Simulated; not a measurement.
# Second-order quadrupolar lines: ⁷³Ge in K₂GeF₆

K₂GeF₆, hexagonal, space group P6₃mc (No. 186). The field gradients at the nuclei come from a PBEsol calculation by the program. ⁷³Ge has spin 9/2. Drawn is its central transition under fast spinning, to second order in the quadrupolar coupling, with 0.77 ppm of broadening; dotted lines mark the isotropic shift.

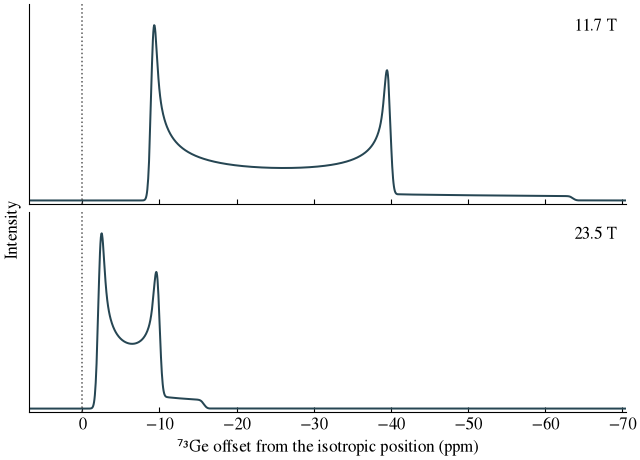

| site | neighbours | atoms in the computed cell | C_Q (MHz) | η |
| --- | --- | --- | --- | --- |
| Ge | six F at 1.82 Å | 2 | 2.36 | 0.00 |

One site gives one such line: its steps and horns come from crystallites in all orientations, not from several sites. The second-order effect pulls the line to the right of its isotropic position, the centre of gravity of Ge by 25.4 ppm at 11.7 T and by 6.3 ppm at 23.5 T. In ppm it falls with the square of the field, so the line also narrows by the same factor, 4.0. The structure is taken as given: this run doesn't tell whether it is the form that the compound takes at room conditions.

Cost of the run (SCF and fields at the nuclei, PBEsol, K2GeF6, 18 atoms, k-mesh 4×4×2, cutoff 420 eV): 6 s of wall time on 4 threads of Arm Neoverse V1, shared host.
